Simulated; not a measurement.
**NO (quartet): correlated methods under varied settings at distance N1–O2 = 1.903 Å**

What do other methods and options give for NO (quartet) at this geometry, and how long do they take?

Program: an electronic-structure code, Gaussian basis. Level of theory: the settings change from run to run. These are calculated values, not measurements.

17 further runs of the same task are left out: 12 that didn't finish, 5 set aside as unsound or not needed.

## Step 1: The system

The geometry derives from a PBE0/def2-TZVP stationary point (not a proven minimum). One bond is set to the value named and the two fragments are kept rigid.

2 atoms, charge 0, spin multiplicity 4.

Atoms are counted from 1 here; the program's logs count them from 0.

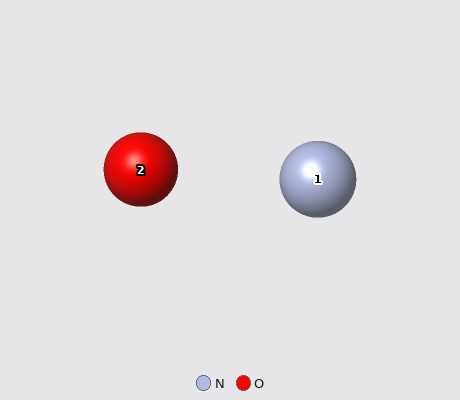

The structure; nitrogen light blue, oxygen red; atoms are numbered from 1 in the order of the file.

## Step 2: BCCD(T)/STO-3G

in.yaml

```yaml
crystal:
  periodic: [false, false, false]
  atoms:
    - {symbol: N, position_ang: [0.000000, 0.000000, 0.000000]}
    - {symbol: O, position_ang: [0.000000, 0.000000, 1.903000]}
basis:
  gaussian: {orbitals: STO-3G}
magnetization: {spin_polarized: false, initial_magnetization: 3}
hamiltonian: {xc: {name: PBE0}}
correlation: {method: bccd_t, electrons: all}
scf: {omitted_lower_state_checks: [cluster_reference]}
```

Started as:

```bash
> dft run in.yaml --threads 1 --pin off --events-out ev --progress --plain --max-ram 2393MiB
```

What it wrote:

```text
Functional definition: PBE0
  name "PBE0"
  cite "Adamo & Barone, J. Chem. Phys. 110, 6158 (1999) doi:10.1063/1.478522"
  cite "Perdew, Burke & Ernzerhof, Phys. Rev. Lett. 77, 3865 (1996) doi:10.1103/PhysRevLett.77.3865"
  parent pbe
  parameter a = 0.25
  parameter kappa = 0.804
  parameter beta = 0.06672455060314922
  exchange = (1 - a)*pbe_x(kappa = kappa, mu = beta*pi^2/3) + a*exact_x
  correlation = pbe_c(beta = beta)
these checks for a lower state are left out or cut short: cluster_reference
132 factors; integrals over basis functions are off by at most 8.8e-6 eV
mean field evaluation 1: about -3478.2362 eV, gradient 2.4e0 eV
mean field evaluation 2: about -3478.2193 eV, gradient 2.5e0 eV
mean field evaluation 4: about -3478.3552 eV, gradient 3.0e0 eV
mean field evaluation 8: about -3478.4045 eV, gradient 4.7e-2 eV
mean field evaluation 16: about -3478.4045 eV, gradient 1.8e-6 eV
mean field -3478.40453777 eV, -127.8290090159 hartree, gradient 1.8e-6 eV, S^2 3.750000; 0 other end points of the search recorded, 0 dependent functions left out
reference -3466.36907127 eV, -127.3867137799 hartree; 9, 6 occupied and 1, 4 virtual orbitals, 132 factors
second order -2.10499427 eV of doubles, -0.16623251 eV of singles
cycle   1  -2.38333357 eV  change   -6.9e-1 eV  update   1.1e-1
cycle   2  -2.79772780 eV  change   -4.1e-1 eV  update   6.4e-2
cycle   3  -3.33437785 eV  change   -5.4e-1 eV  update   4.4e-2
cycle   4  -3.37610690 eV  change   -4.2e-2 eV  update   2.7e-2
cycle   5  -3.60214619 eV  change   -2.3e-1 eV  update   2.3e-2
cycle   6  -3.67912194 eV  change   -7.7e-2 eV  update   1.4e-2
cycle   7  -3.70448104 eV  change   -2.5e-2 eV  update   1.0e-2
cycle   8  -3.84111538 eV  change   -1.4e-1 eV  update   6.3e-3
cycle   9  -3.79941743 eV  change    4.2e-2 eV  update   6.0e-3
cycle  10  -3.87096649 eV  change   -7.2e-2 eV  update   3.6e-3
cycle  11  -3.82498950 eV  change    4.6e-2 eV  update   4.7e-3
cycle  12  -3.81294637 eV  change    1.2e-2 eV  update   1.4e-3
cycle  13  -3.81150727 eV  change    1.4e-3 eV  update   5.7e-4
cycle  14  -3.81520073 eV  change   -3.7e-3 eV  update   3.0e-4
cycle  15  -3.81520052 eV  change    2.1e-7 eV  update   1.5e-4
cycle  16  -3.81526295 eV  change   -6.2e-5 eV  update   6.0e-5
cycle  17  -3.81528869 eV  change   -2.6e-5 eV  update   4.6e-5
cycle  18  -3.81531047 eV  change   -2.2e-5 eV  update   3.3e-5
cycle  19  -3.81534389 eV  change   -3.3e-5 eV  update   2.8e-5
cycle  20  -3.81538143 eV  change   -3.8e-5 eV  update   2.2e-5
cycle  21  -3.81536279 eV  change    1.9e-5 eV  update   1.9e-5
cycle  22  -3.81534365 eV  change    1.9e-5 eV  update   1.4e-5
cycle  23  -3.81537534 eV  change   -3.2e-5 eV  update   8.7e-6
cycle  24  -3.81537983 eV  change   -4.5e-6 eV  update   3.3e-6
cycle  25  -3.81537900 eV  change    8.3e-7 eV  update   1.2e-6
perturbative correction -0.02256021 eV, -0.0008290723 hartree
WARN: these amplitudes may be one of several solutions (largest doubles amplitude 0.40, level shift 5.56 eV)
Total energy: -3470.20701048 eV, -127.5277554444 hartree
Checks for a lower state left out: cluster_reference
```

Wall time 0.45 s (1 thread of Arm Neoverse V2, shared host).

From the report: correlation -3.8379 eV; largest double amplitude 0.40. The report flags that the cluster equations may have other roots.

## Step 3: HF/cc-pVDZ

in.yaml

```yaml
crystal:
  periodic: [false, false, false]
  atoms:
    - {symbol: N, position_ang: [0.000000, 0.000000, 0.000000]}
    - {symbol: O, position_ang: [0.000000, 0.000000, 1.903000]}
basis:
  gaussian: {orbitals: cc-pVDZ}
magnetization: {spin_polarized: false, initial_magnetization: 3}
hamiltonian: {xc: hf}
output: {orbitals: {seedname: orbitals}}
```

The command is unchanged.

What it wrote:

```text
Functional definition: HF
  name "HF"
  cite "Fock, Z. Phys. 61, 126 (1930) doi:10.1007/BF01340294"
  parent pbe
  exchange = exact_x
  correlation = 0
265 factors; integrals over basis functions are off by at most 1.2e-3 eV
mean field evaluation 1: about -3510.4840 eV, gradient 1.9e1 eV
mean field evaluation 2: about -3510.4859 eV, gradient 1.9e1 eV
mean field evaluation 4: about -3512.1180 eV, gradient 4.8e0 eV
mean field evaluation 8: about -3512.2181 eV, gradient 9.7e-2 eV
mean field evaluation 16: about -3508.7962 eV, gradient 2.3e0 eV
mean field evaluation 32: about -3512.1048 eV, gradient 3.8e0 eV
mean field evaluation 64: about -3511.5655 eV, gradient 3.8e0 eV
mean field evaluation 96: about -3512.2159 eV, gradient 9.5e-2 eV
mean field -3512.21813244 eV, -129.0716357002 hartree, gradient 1.4e-5 eV, S^2 3.750000; 3 other end points of the search recorded, 0 dependent functions left out
reference -3512.21813244 eV, -129.0716357002 hartree; 9, 6 occupied and 19, 22 virtual orbitals, 265 factors
Total energy: -3512.21813244 eV, -129.0716357002 hartree
```

It took 0.27 s on 1 thread of Arm Neoverse V2, shared host.

## Step 4: CASSCF(9,7)/6-31G*

in.yaml

```yaml
crystal:
  periodic: [false, false, false]
  atoms:
    - {symbol: N, position_ang: [0.000000, 0.000000, 0.000000]}
    - {symbol: O, position_ang: [0.000000, 0.000000, 1.903000]}
basis:
  gaussian: {orbitals: "6-31G*"}
magnetization: {spin_polarized: false, initial_magnetization: 3}
correlation: {active_space: {window: {electrons: 9, orbitals: 7}, states: [{multiplicity: 4, weights: [0.5, 1, 1, 1]}, {multiplicity: 6, weights: [1]}]}}
scf: {lower_state_search: off}
```

The command is unchanged.

What it wrote:

```text
Functional definition: HF
  name "HF"
  cite "Fock, Z. Phys. 61, 126 (1930) doi:10.1007/BF01340294"
  parent pbe
  exchange = exact_x
  correlation = 0
these checks for a lower state are left out or cut short: stability, starts, cluster_reference, orbital_swaps, neighbouring_geometries, increment
448 factors; integrals over basis functions are off by at most 1.3e-7 eV
mean field evaluation 1: about -3510.0823 eV, gradient 1.9e1 eV
mean field evaluation 2: about -3510.0835 eV, gradient 1.9e1 eV
mean field evaluation 4: about -3511.7354 eV, gradient 4.8e0 eV
mean field evaluation 8: about -3511.8315 eV, gradient 1.0e-1 eV
mean field -3511.83157788 eV, -129.0574300823 hartree, gradient 1.7e-6 eV, S^2 3.750000; 0 other end points of the search recorded, 0 dependent functions left out
reference -3511.83157788 eV, -129.0574300823 hartree; 9, 6 occupied and 21, 24 virtual orbitals, 448 factors
state -3514.57210160 eV, -129.1581424712 hartree
state -3514.56004386 eV, -129.1576993574 hartree
state -3513.10765652 eV, -129.1043251073 hartree
state -3512.34165860 eV, -129.0761752030 hartree
state -3512.99762793 eV, -129.1002816310 hartree
Total energy: -3513.39845282 eV, -129.1150116743 hartree
Checks for a lower state left out: stability, starts, cluster_reference, orbital_swaps, neighbouring_geometries, increment
```

Wall time 0.21 s (1 thread of Arm Neoverse V2, shared host).

From the report: 245 determinants; active occupations (of the averaged states) 2.00, 1.54, 1.43, 1.37, 0.99, 0.99, 0.69.

(Continued in part 2 of 2.)
